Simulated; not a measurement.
# Mg2 (triplet): CAM-B3LYP, wB97M-V over a scan of the distance Mg1–Mg2, aug-cc-pVTZ

Aim: run Mg2 (triplet) with these functionals over a scan of the distance Mg1–Mg2, and hold them against the top wave-function level at the same points.

Computed with an electronic-structure code, Gaussian basis. Level: aug-cc-pVTZ, all electrons in the functionals.

Plan: CAM-B3LYP, wB97M-V, at 2.231 Å; 2.524 Å; 2.766 Å; 3.002 Å; 3.428 Å; 3.861 Å; 4.424 Å; 5.195 Å; 6.204 Å; 7.429 Å; 9.483 Å.

25 further runs of the same task are left out: 5 for a known fault of the program, 16 that didn't finish, 4 set aside as unsound or not needed.

### Step 1. What is computed

The geometry derives from a PBE0/def2-TZVP stationary point (not a proven minimum). One bond is set to the value named and the two fragments are kept rigid.

2 atoms, charge 0, spin multiplicity 3.

Atoms are counted from 1 here; the program's logs count them from 0.

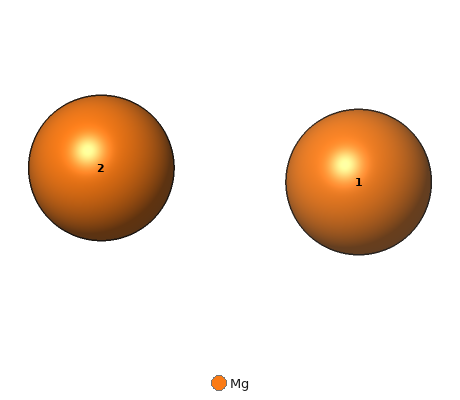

The structure; magnesium orange; atoms are numbered from 1 in the order of the file.

As a file:

```xyz
2
Mg2
Mg    0.00000    0.00000    0.00000
Mg    0.00000    0.00000    2.76580
```

No dispersion term is added; wB97M-V holds VV10 nonlocal correlation.

The geometry shown and the zero of energy belong to the point 2.766 Å. The yardstick, FCI, and other wave-function levels (R restricted, U unrestricted, valence and pair active spaces) come from earlier runs.

### Step 2. CAM-B3LYP, 2.231 Å

The input, in.yaml:

```yaml
crystal:
  periodic: [false, false, false]
  atoms:
    - {symbol: Mg, position_ang: [0.000000, 0.000000, 0.000000]}
    - {symbol: Mg, position_ang: [0.000000, 0.000000, 2.231000]}
basis:
  gaussian: {orbitals: aug-cc-pVTZ}
magnetization: {spin_polarized: true, initial_magnetization: 2}
hamiltonian: {xc: {name: CAM-B3LYP}}
```

Started as:

```sh
dft run in.yaml --threads 1 --pin off --events-out ev --progress --plain --max-ram 2393MiB
```

The program printed:

```text
Functional definition: CAM-B3LYP
  name "CAM-B3LYP"
  cite "Yanai, Tew & Handy, Chem. Phys. Lett. 393, 51 (2004) doi:10.1016/j.cplett.2004.06.011"
  cite "Iikura, Tsuneda, Yanai & Hirao, J. Chem. Phys. 115, 3540 (2001) doi:10.1063/1.1383587"
  cite "Becke, Phys. Rev. A 38, 3098 (1988) doi:10.1103/PhysRevA.38.3098"
  cite "Lee, Yang & Parr, Phys. Rev. B 37, 785 (1988) doi:10.1103/PhysRevB.37.785"
  cite "Vosko, Wilk & Nusair, Can. J. Phys. 58, 1200 (1980) doi:10.1139/p80-159"
  parameter alpha = 0.19
  parameter beta = 0.46
  parameter omega = 0.33/bohr
  parameter ac = 0.81
  # Exact exchange under (alpha + beta erf(omega r))/r, Becke's under what is left of 1/r.
  exchange = (1 - alpha - beta)*b88_x + beta*b88_x_sr(omega) + alpha*exact_x + beta*exact_x_lr(omega)
  correlation = (1 - ac)*vwn5_c + ac*lyp_c
696 factors; their error is unknown
266 factors; integrals over basis functions are off by at most 5.2e-5 eV
mean field evaluation 1: about -10885.9433 eV, gradient 2.9e0 eV
mean field evaluation 2: about -10886.0513 eV, gradient 1.1e0 eV
mean field evaluation 4: about -10886.0725 eV, gradient 3.5e-1 eV
mean field evaluation 8: about -10886.1220 eV, gradient 8.7e-3 eV
mean field evaluation 16: about -10885.7434 eV, gradient 1.8e0 eV
mean field -10886.12198810 eV, -400.0576041840 hartree, gradient 1.7e-5 eV, S^2 2.021452; 2 other end points of the search recorded, 0 dependent functions left out
reference -10886.12207506 eV, -400.0576073797 hartree; 13, 11 occupied and 87, 89 virtual orbitals, 696 factors
Total energy: -10886.12207506 eV, -400.0576073797 hartree
```

Run time: 11 s. Hardware: 1 thread of Arm Neoverse V1, shared host.

From the report: ⟨S²⟩ of the determinant 2.021 (pure triplet: 2.00).

### Step 3. CAM-B3LYP, 2.524 Å

in.yaml, as its differences from that of step 2:

```diff
@@ -4,3 +4,3 @@
     - {symbol: Mg, position_ang: [0.000000, 0.000000, 0.000000]}
-    - {symbol: Mg, position_ang: [0.000000, 0.000000, 2.231000]}
+    - {symbol: Mg, position_ang: [0.000000, 0.000000, 2.524000]}
 basis:
```

The command is unchanged.

The program printed (excerpt; [...] marks lines left out):

```text
Functional definition: CAM-B3LYP
  name "CAM-B3LYP"
  cite "Yanai, Tew & Handy, Chem. Phys. Lett. 393, 51 (2004) doi:10.1016/j.cplett.2004.06.011"
  cite "Iikura, Tsuneda, Yanai & Hirao, J. Chem. Phys. 115, 3540 (2001) doi:10.1063/1.1383587"
  cite "Becke, Phys. Rev. A 38, 3098 (1988) doi:10.1103/PhysRevA.38.3098"
  cite "Lee, Yang & Parr, Phys. Rev. B 37, 785 (1988) doi:10.1103/PhysRevB.37.785"
  cite "Vosko, Wilk & Nusair, Can. J. Phys. 58, 1200 (1980) doi:10.1139/p80-159"
[...]
  # Exact exchange under (alpha + beta erf(omega r))/r, Becke's under what is left of 1/r.
[...]
696 factors; their error is unknown
266 factors; integrals over basis functions are off by at most 5.6e-5 eV
[...]
mean field -10886.72153962 eV, -400.0796372961 hartree, gradient 7.2e-6 eV, S^2 2.028799; 3 other end points of the search recorded, 0 dependent functions left out
reference -10886.72162979 eV, -400.0796406097 hartree; 13, 11 occupied and 87, 89 virtual orbitals, 696 factors
Total energy: -10886.72162979 eV, -400.0796406097 hartree
```

It took 12 s on 1 thread of Arm Neoverse V1, shared host.

From the report: ⟨S²⟩ of the determinant 2.029 (pure triplet: 2.00).

### Step 4. CAM-B3LYP, 2.766 Å

in.yaml, as its differences from that of step 3:

```diff
@@ -4,3 +4,3 @@
     - {symbol: Mg, position_ang: [0.000000, 0.000000, 0.000000]}
-    - {symbol: Mg, position_ang: [0.000000, 0.000000, 2.524000]}
+    - {symbol: Mg, position_ang: [0.000000, 0.000000, 2.765800]}
 basis:
```

Same command.

The program printed (excerpt; [...] marks lines left out):

```text
Functional definition: CAM-B3LYP
  name "CAM-B3LYP"
  cite "Yanai, Tew & Handy, Chem. Phys. Lett. 393, 51 (2004) doi:10.1016/j.cplett.2004.06.011"
  cite "Iikura, Tsuneda, Yanai & Hirao, J. Chem. Phys. 115, 3540 (2001) doi:10.1063/1.1383587"
  cite "Becke, Phys. Rev. A 38, 3098 (1988) doi:10.1103/PhysRevA.38.3098"
  cite "Lee, Yang & Parr, Phys. Rev. B 37, 785 (1988) doi:10.1103/PhysRevB.37.785"
  cite "Vosko, Wilk & Nusair, Can. J. Phys. 58, 1200 (1980) doi:10.1139/p80-159"
[...]
  # Exact exchange under (alpha + beta erf(omega r))/r, Becke's under what is left of 1/r.
[...]
696 factors; their error is unknown
266 factors; integrals over basis functions are off by at most 8.5e-5 eV
[...]
mean field -10886.82159856 eV, -400.0833143945 hartree, gradient 9.0e-6 eV, S^2 2.034164; 5 other end points of the search recorded, 0 dependent functions left out
reference -10886.82169121 eV, -400.0833177992 hartree; 13, 11 occupied and 87, 89 virtual orbitals, 696 factors
Total energy: -10886.82169121 eV, -400.0833177992 hartree
```

It took 21 s on 1 thread of Arm Neoverse V1, shared host.

From the report: ⟨S²⟩ of the determinant 2.034 (pure triplet: 2.00).

### Step 5. CAM-B3LYP, 3.002 Å

in.yaml, as its differences from that of step 4:

```diff
@@ -4,3 +4,3 @@
     - {symbol: Mg, position_ang: [0.000000, 0.000000, 0.000000]}
-    - {symbol: Mg, position_ang: [0.000000, 0.000000, 2.765800]}
+    - {symbol: Mg, position_ang: [0.000000, 0.000000, 3.002000]}
 basis:
```

Same command.

The program printed (excerpt; [...] marks lines left out):

```text
Functional definition: CAM-B3LYP
  name "CAM-B3LYP"
  cite "Yanai, Tew & Handy, Chem. Phys. Lett. 393, 51 (2004) doi:10.1016/j.cplett.2004.06.011"
  cite "Iikura, Tsuneda, Yanai & Hirao, J. Chem. Phys. 115, 3540 (2001) doi:10.1063/1.1383587"
  cite "Becke, Phys. Rev. A 38, 3098 (1988) doi:10.1103/PhysRevA.38.3098"
  cite "Lee, Yang & Parr, Phys. Rev. B 37, 785 (1988) doi:10.1103/PhysRevB.37.785"
  cite "Vosko, Wilk & Nusair, Can. J. Phys. 58, 1200 (1980) doi:10.1139/p80-159"
[...]
  # Exact exchange under (alpha + beta erf(omega r))/r, Becke's under what is left of 1/r.
[...]
696 factors; their error is unknown
266 factors; integrals over basis functions are off by at most 1.3e-4 eV
[...]
mean field -10886.81932353 eV, -400.0832307886 hartree, gradient 2.8e-6 eV, S^2 2.007195; 4 other end points of the search recorded, 0 dependent functions left out
reference -10886.81941981 eV, -400.0832343268 hartree; 13, 11 occupied and 87, 89 virtual orbitals, 696 factors
Total energy: -10886.81941981 eV, -400.0832343268 hartree
```

It took 24 s on 1 thread of Arm Neoverse V1, shared host.

From the report: ⟨S²⟩ of the determinant 2.007 (pure triplet: 2.00).

From 2.766 Å: +0.002 eV.

### Step 6. CAM-B3LYP, 3.428 Å

in.yaml, as its differences from that of step 5:

```diff
@@ -4,3 +4,3 @@
     - {symbol: Mg, position_ang: [0.000000, 0.000000, 0.000000]}
-    - {symbol: Mg, position_ang: [0.000000, 0.000000, 3.002000]}
+    - {symbol: Mg, position_ang: [0.000000, 0.000000, 3.428000]}
 basis:
```

The command is unchanged.

The program printed (excerpt; [...] marks lines left out):

```text
Functional definition: CAM-B3LYP
  name "CAM-B3LYP"
  cite "Yanai, Tew & Handy, Chem. Phys. Lett. 393, 51 (2004) doi:10.1016/j.cplett.2004.06.011"
  cite "Iikura, Tsuneda, Yanai & Hirao, J. Chem. Phys. 115, 3540 (2001) doi:10.1063/1.1383587"
  cite "Becke, Phys. Rev. A 38, 3098 (1988) doi:10.1103/PhysRevA.38.3098"
  cite "Lee, Yang & Parr, Phys. Rev. B 37, 785 (1988) doi:10.1103/PhysRevB.37.785"
  cite "Vosko, Wilk & Nusair, Can. J. Phys. 58, 1200 (1980) doi:10.1139/p80-159"
[...]
  # Exact exchange under (alpha + beta erf(omega r))/r, Becke's under what is left of 1/r.
[...]
696 factors; their error is unknown
266 factors; integrals over basis functions are off by at most 2.0e-4 eV
[...]
mean field -10886.64806675 eV, -400.0769372179 hartree, gradient 1.4e-6 eV, S^2 2.004677; 4 other end points of the search recorded, 0 dependent functions left out
reference -10886.64816445 eV, -400.0769408084 hartree; 13, 11 occupied and 87, 89 virtual orbitals, 696 factors
Total energy: -10886.64816445 eV, -400.0769408084 hartree
```

Wall time 21 s (1 thread of Arm Neoverse V1, shared host).

From the report: ⟨S²⟩ of the determinant 2.005 (pure triplet: 2.00).

From 2.766 Å: +0.174 eV.

### Step 7. CAM-B3LYP, 3.861 Å

in.yaml, as its differences from that of step 6:

```diff
@@ -4,3 +4,3 @@
     - {symbol: Mg, position_ang: [0.000000, 0.000000, 0.000000]}
-    - {symbol: Mg, position_ang: [0.000000, 0.000000, 3.428000]}
+    - {symbol: Mg, position_ang: [0.000000, 0.000000, 3.861000]}
 basis:
```

The command is unchanged.

The program printed (excerpt; [...] marks lines left out):

```text
Functional definition: CAM-B3LYP
  name "CAM-B3LYP"
  cite "Yanai, Tew & Handy, Chem. Phys. Lett. 393, 51 (2004) doi:10.1016/j.cplett.2004.06.011"
  cite "Iikura, Tsuneda, Yanai & Hirao, J. Chem. Phys. 115, 3540 (2001) doi:10.1063/1.1383587"
  cite "Becke, Phys. Rev. A 38, 3098 (1988) doi:10.1103/PhysRevA.38.3098"
  cite "Lee, Yang & Parr, Phys. Rev. B 37, 785 (1988) doi:10.1103/PhysRevB.37.785"
  cite "Vosko, Wilk & Nusair, Can. J. Phys. 58, 1200 (1980) doi:10.1139/p80-159"
[...]
  # Exact exchange under (alpha + beta erf(omega r))/r, Becke's under what is left of 1/r.
[...]
696 factors; their error is unknown
266 factors; integrals over basis functions are off by at most 2.5e-4 eV
[...]
mean field -10886.34026858 eV, -400.0656258437 hartree, gradient 5.8e-6 eV, S^2 2.005244; 2 other end points of the search recorded, 0 dependent functions left out
reference -10886.34036741 eV, -400.0656294757 hartree; 13, 11 occupied and 87, 89 virtual orbitals, 696 factors
Total energy: -10886.34036741 eV, -400.0656294757 hartree
```

Wall time 12 s (1 thread of Arm Neoverse V1, shared host).

From the report: ⟨S²⟩ of the determinant 2.005 (pure triplet: 2.00).

From 2.766 Å: +0.481 eV.

### Step 8. CAM-B3LYP, 4.424 Å

in.yaml, as its differences from that of step 7:

```diff
@@ -4,3 +4,3 @@
     - {symbol: Mg, position_ang: [0.000000, 0.000000, 0.000000]}
-    - {symbol: Mg, position_ang: [0.000000, 0.000000, 3.861000]}
+    - {symbol: Mg, position_ang: [0.000000, 0.000000, 4.424000]}
 basis:
```

The command is unchanged.

The program printed (excerpt; [...] marks lines left out):

```text
Functional definition: CAM-B3LYP
  name "CAM-B3LYP"
  cite "Yanai, Tew & Handy, Chem. Phys. Lett. 393, 51 (2004) doi:10.1016/j.cplett.2004.06.011"
  cite "Iikura, Tsuneda, Yanai & Hirao, J. Chem. Phys. 115, 3540 (2001) doi:10.1063/1.1383587"
  cite "Becke, Phys. Rev. A 38, 3098 (1988) doi:10.1103/PhysRevA.38.3098"
  cite "Lee, Yang & Parr, Phys. Rev. B 37, 785 (1988) doi:10.1103/PhysRevB.37.785"
  cite "Vosko, Wilk & Nusair, Can. J. Phys. 58, 1200 (1980) doi:10.1139/p80-159"
[...]
  # Exact exchange under (alpha + beta erf(omega r))/r, Becke's under what is left of 1/r.
[...]
696 factors; their error is unknown
266 factors; integrals over basis functions are off by at most 3.3e-4 eV
[...]
mean field -10886.00181650 eV, -400.0531879592 hartree, gradient 4.3e-6 eV, S^2 2.014760; 5 other end points of the search recorded, 0 dependent functions left out
reference -10886.00191855 eV, -400.0531917097 hartree; 13, 11 occupied and 87, 89 virtual orbitals, 696 factors
Total energy: -10886.00191855 eV, -400.0531917097 hartree
```

Wall time 21 s (1 thread of Arm Neoverse V1, shared host).

From the report: ⟨S²⟩ of the determinant 2.015 (pure triplet: 2.00).

From 2.766 Å: +0.820 eV.

### Step 9. CAM-B3LYP, 5.195 Å

in.yaml, as its differences from that of step 8:

```diff
@@ -4,3 +4,3 @@
     - {symbol: Mg, position_ang: [0.000000, 0.000000, 0.000000]}
-    - {symbol: Mg, position_ang: [0.000000, 0.000000, 4.424000]}
+    - {symbol: Mg, position_ang: [0.000000, 0.000000, 5.195000]}
 basis:
```

Launched as before.

The program printed (excerpt; [...] marks lines left out):

```text
Functional definition: CAM-B3LYP
  name "CAM-B3LYP"
  cite "Yanai, Tew & Handy, Chem. Phys. Lett. 393, 51 (2004) doi:10.1016/j.cplett.2004.06.011"
  cite "Iikura, Tsuneda, Yanai & Hirao, J. Chem. Phys. 115, 3540 (2001) doi:10.1063/1.1383587"
  cite "Becke, Phys. Rev. A 38, 3098 (1988) doi:10.1103/PhysRevA.38.3098"
  cite "Lee, Yang & Parr, Phys. Rev. B 37, 785 (1988) doi:10.1103/PhysRevB.37.785"
  cite "Vosko, Wilk & Nusair, Can. J. Phys. 58, 1200 (1980) doi:10.1139/p80-159"
[...]
  # Exact exchange under (alpha + beta erf(omega r))/r, Becke's under what is left of 1/r.
[...]
696 factors; their error is unknown
266 factors; integrals over basis functions are off by at most 4.4e-4 eV
[...]
mean field -10885.87463717 eV, -400.0485142050 hartree, gradient 7.4e-6 eV, S^2 2.003202; 5 other end points of the search recorded, 0 dependent functions left out
reference -10885.87474465 eV, -400.0485181549 hartree; 13, 11 occupied and 87, 89 virtual orbitals, 696 factors
Total energy: -10885.87474465 eV, -400.0485181549 hartree
```

It took 22 s on 1 thread of Arm Neoverse V1, shared host.

From the report: ⟨S²⟩ of the determinant 2.003 (pure triplet: 2.00).

From 2.766 Å: +0.947 eV.

### Step 10. CAM-B3LYP, 6.204 Å

in.yaml, as its differences from that of step 9:

```diff
@@ -4,3 +4,3 @@
     - {symbol: Mg, position_ang: [0.000000, 0.000000, 0.000000]}
-    - {symbol: Mg, position_ang: [0.000000, 0.000000, 5.195000]}
+    - {symbol: Mg, position_ang: [0.000000, 0.000000, 6.204000]}
 basis:
```

Same command.

The program printed (excerpt; [...] marks lines left out):

```text
Functional definition: CAM-B3LYP
  name "CAM-B3LYP"
  cite "Yanai, Tew & Handy, Chem. Phys. Lett. 393, 51 (2004) doi:10.1016/j.cplett.2004.06.011"
  cite "Iikura, Tsuneda, Yanai & Hirao, J. Chem. Phys. 115, 3540 (2001) doi:10.1063/1.1383587"
  cite "Becke, Phys. Rev. A 38, 3098 (1988) doi:10.1103/PhysRevA.38.3098"
  cite "Lee, Yang & Parr, Phys. Rev. B 37, 785 (1988) doi:10.1103/PhysRevB.37.785"
  cite "Vosko, Wilk & Nusair, Can. J. Phys. 58, 1200 (1980) doi:10.1139/p80-159"
[...]
  # Exact exchange under (alpha + beta erf(omega r))/r, Becke's under what is left of 1/r.
[...]
696 factors; their error is unknown
266 factors; integrals over basis functions are off by at most 5.6e-4 eV
[...]
mean field -10885.84143903 eV, -400.0472941962 hartree, gradient 3.6e-6 eV, S^2 2.000297; 3 other end points of the search recorded, 0 dependent functions left out
reference -10885.84155701 eV, -400.0472985316 hartree; 13, 11 occupied and 87, 89 virtual orbitals, 696 factors
Total energy: -10885.84155701 eV, -400.0472985316 hartree
```

It took 18 s on 1 thread of Arm Neoverse V1, shared host.

From the report: ⟨S²⟩ of the determinant 2.000 (pure triplet: 2.00).

From 2.766 Å: +0.980 eV.

### Step 11. CAM-B3LYP, 7.429 Å

in.yaml, as its differences from that of step 10:

```diff
@@ -4,3 +4,3 @@
     - {symbol: Mg, position_ang: [0.000000, 0.000000, 0.000000]}
-    - {symbol: Mg, position_ang: [0.000000, 0.000000, 6.204000]}
+    - {symbol: Mg, position_ang: [0.000000, 0.000000, 7.429000]}
 basis:
```

The command is unchanged.

The program printed (excerpt; [...] marks lines left out):

```text
Functional definition: CAM-B3LYP
  name "CAM-B3LYP"
  cite "Yanai, Tew & Handy, Chem. Phys. Lett. 393, 51 (2004) doi:10.1016/j.cplett.2004.06.011"
  cite "Iikura, Tsuneda, Yanai & Hirao, J. Chem. Phys. 115, 3540 (2001) doi:10.1063/1.1383587"
  cite "Becke, Phys. Rev. A 38, 3098 (1988) doi:10.1103/PhysRevA.38.3098"
  cite "Lee, Yang & Parr, Phys. Rev. B 37, 785 (1988) doi:10.1103/PhysRevB.37.785"
  cite "Vosko, Wilk & Nusair, Can. J. Phys. 58, 1200 (1980) doi:10.1139/p80-159"
[...]
  # Exact exchange under (alpha + beta erf(omega r))/r, Becke's under what is left of 1/r.
[...]
696 factors; their error is unknown
266 factors; integrals over basis functions are off by at most 6.3e-4 eV
[...]
mean field -10885.83302394 eV, -400.0469849470 hartree, gradient 7.8e-6 eV, S^2 2.000029; 3 other end points of the search recorded, 0 dependent functions left out
reference -10885.83315436 eV, -400.0469897401 hartree; 13, 11 occupied and 87, 89 virtual orbitals, 696 factors
Total energy: -10885.83315436 eV, -400.0469897401 hartree
```

Run time: 21 s. Hardware: 1 thread of Arm Neoverse V1, shared host.

From the report: ⟨S²⟩ of the determinant 2.000 (pure triplet: 2.00).

From 2.766 Å: +0.989 eV.

### Step 12. CAM-B3LYP, 9.483 Å

in.yaml, as its differences from that of step 11:

```diff
@@ -4,3 +4,3 @@
     - {symbol: Mg, position_ang: [0.000000, 0.000000, 0.000000]}
-    - {symbol: Mg, position_ang: [0.000000, 0.000000, 7.429000]}
+    - {symbol: Mg, position_ang: [0.000000, 0.000000, 9.483000]}
 basis:
```

Launched as before.

The program printed (excerpt; [...] marks lines left out):

```text
Functional definition: CAM-B3LYP
  name "CAM-B3LYP"
  cite "Yanai, Tew & Handy, Chem. Phys. Lett. 393, 51 (2004) doi:10.1016/j.cplett.2004.06.011"
  cite "Iikura, Tsuneda, Yanai & Hirao, J. Chem. Phys. 115, 3540 (2001) doi:10.1063/1.1383587"
  cite "Becke, Phys. Rev. A 38, 3098 (1988) doi:10.1103/PhysRevA.38.3098"
  cite "Lee, Yang & Parr, Phys. Rev. B 37, 785 (1988) doi:10.1103/PhysRevB.37.785"
  cite "Vosko, Wilk & Nusair, Can. J. Phys. 58, 1200 (1980) doi:10.1139/p80-159"
[...]
  # Exact exchange under (alpha + beta erf(omega r))/r, Becke's under what is left of 1/r.
[...]
696 factors; their error is unknown
266 factors; integrals over basis functions are off by at most 5.6e-4 eV
[...]
mean field -10885.83152536 eV, -400.0469298752 hartree, gradient 7.0e-6 eV, S^2 2.000007; 3 other end points of the search recorded, 0 dependent functions left out
reference -10885.83166827 eV, -400.0469351274 hartree; 13, 11 occupied and 87, 89 virtual orbitals, 696 factors
Total energy: -10885.83166827 eV, -400.0469351274 hartree
```

Run time: 27 s. Hardware: 1 thread of Arm Neoverse V1, shared host.

From the report: ⟨S²⟩ of the determinant 2.000 (pure triplet: 2.00).

From 2.766 Å: +0.990 eV.

### Step 13. wB97M-V, 2.231 Å

The input, in.yaml:

```yaml
crystal:
  periodic: [false, false, false]
  atoms:
    - {symbol: Mg, position_ang: [0.000000, 0.000000, 0.000000]}
    - {symbol: Mg, position_ang: [0.000000, 0.000000, 2.231000]}
basis:
  gaussian: {orbitals: aug-cc-pVTZ}
magnetization: {spin_polarized: true, initial_magnetization: 2}
hamiltonian: {xc: {name: wB97M-V}}
output: {orbitals: {seedname: orbitals}}
```

Same command.

The program printed (excerpt; [...] marks lines left out):

```text
Functional definition: wB97M-V
  name "wB97M-V"
  cite "Mardirossian & Head-Gordon, J. Chem. Phys. 144, 214110 (2016) doi:10.1063/1.4952647"
  cite "Becke, J. Chem. Phys. 107, 8554 (1997) doi:10.1063/1.475007"
  cite "Vydrov & Van Voorhis, J. Chem. Phys. 133, 244103 (2010) doi:10.1063/1.3521275"
  # Of w^i u^j: cxij and so on, Table III.
[...]
  gx(w, u) = 1 - cx + cx01*u + cx10*w
  gss(w, u) = css00 + css04*u^4 + css10*w + css20*w^2 + css43*w^4*u^3
  gos(w, u) = cos00 + cos10*w + (cos20 + cos21*u)*w^2 + (cos60 + cos61*u)*w^6
[...]
      + integral(e_c_pw_mod_opposite_spin*gos(b97_w_opposite, b97_u_opposite)) + vv10(b, c)
696 factors; their error is unknown
226 factors; integrals over basis functions are off by at most 1.1e-4 eV
[...]
mean field -10885.40099850 eV, -400.0311083049 hartree, gradient 2.9e-5 eV, S^2 2.011201; 2 other end points of the search recorded, 0 dependent functions left out
reference -10885.40104619 eV, -400.0311100577 hartree; 13, 11 occupied and 87, 89 virtual orbitals, 696 factors
Total energy: -10885.40104619 eV, -400.0311100577 hartree
```

Run time: 31 s. Hardware: 1 thread of Arm Neoverse V1, shared host; peak memory 0.35 GiB.

From the report: ⟨S²⟩ of the determinant 2.011 (pure triplet: 2.00).

### Step 14. wB97M-V, 2.524 Å

in.yaml, as its differences from that of step 13:

```diff
@@ -4,3 +4,3 @@
     - {symbol: Mg, position_ang: [0.000000, 0.000000, 0.000000]}
-    - {symbol: Mg, position_ang: [0.000000, 0.000000, 2.231000]}
+    - {symbol: Mg, position_ang: [0.000000, 0.000000, 2.524000]}
 basis:
```

Launched as before.

The program printed (excerpt; [...] marks lines left out):

```text
Functional definition: wB97M-V
  name "wB97M-V"
  cite "Mardirossian & Head-Gordon, J. Chem. Phys. 144, 214110 (2016) doi:10.1063/1.4952647"
  cite "Becke, J. Chem. Phys. 107, 8554 (1997) doi:10.1063/1.475007"
  cite "Vydrov & Van Voorhis, J. Chem. Phys. 133, 244103 (2010) doi:10.1063/1.3521275"
  # Of w^i u^j: cxij and so on, Table III.
[...]
  gx(w, u) = 1 - cx + cx01*u + cx10*w
  gss(w, u) = css00 + css04*u^4 + css10*w + css20*w^2 + css43*w^4*u^3
  gos(w, u) = cos00 + cos10*w + (cos20 + cos21*u)*w^2 + (cos60 + cos61*u)*w^6
[...]
      + integral(e_c_pw_mod_opposite_spin*gos(b97_w_opposite, b97_u_opposite)) + vv10(b, c)
696 factors; their error is unknown
226 factors; integrals over basis functions are off by at most 1.1e-4 eV
[...]
mean field -10886.00256317 eV, -400.0532153988 hartree, gradient 1.8e-5 eV, S^2 2.013643; 2 other end points of the search recorded, 0 dependent functions left out
reference -10886.00261590 eV, -400.0532173366 hartree; 13, 11 occupied and 87, 89 virtual orbitals, 696 factors
Total energy: -10886.00261590 eV, -400.0532173366 hartree
```

Run time: 46 s. Hardware: 1 thread of Arm Neoverse V1, shared host; peak memory 0.4 GiB.

From the report: ⟨S²⟩ of the determinant 2.014 (pure triplet: 2.00).

[end of part 1 of 2]
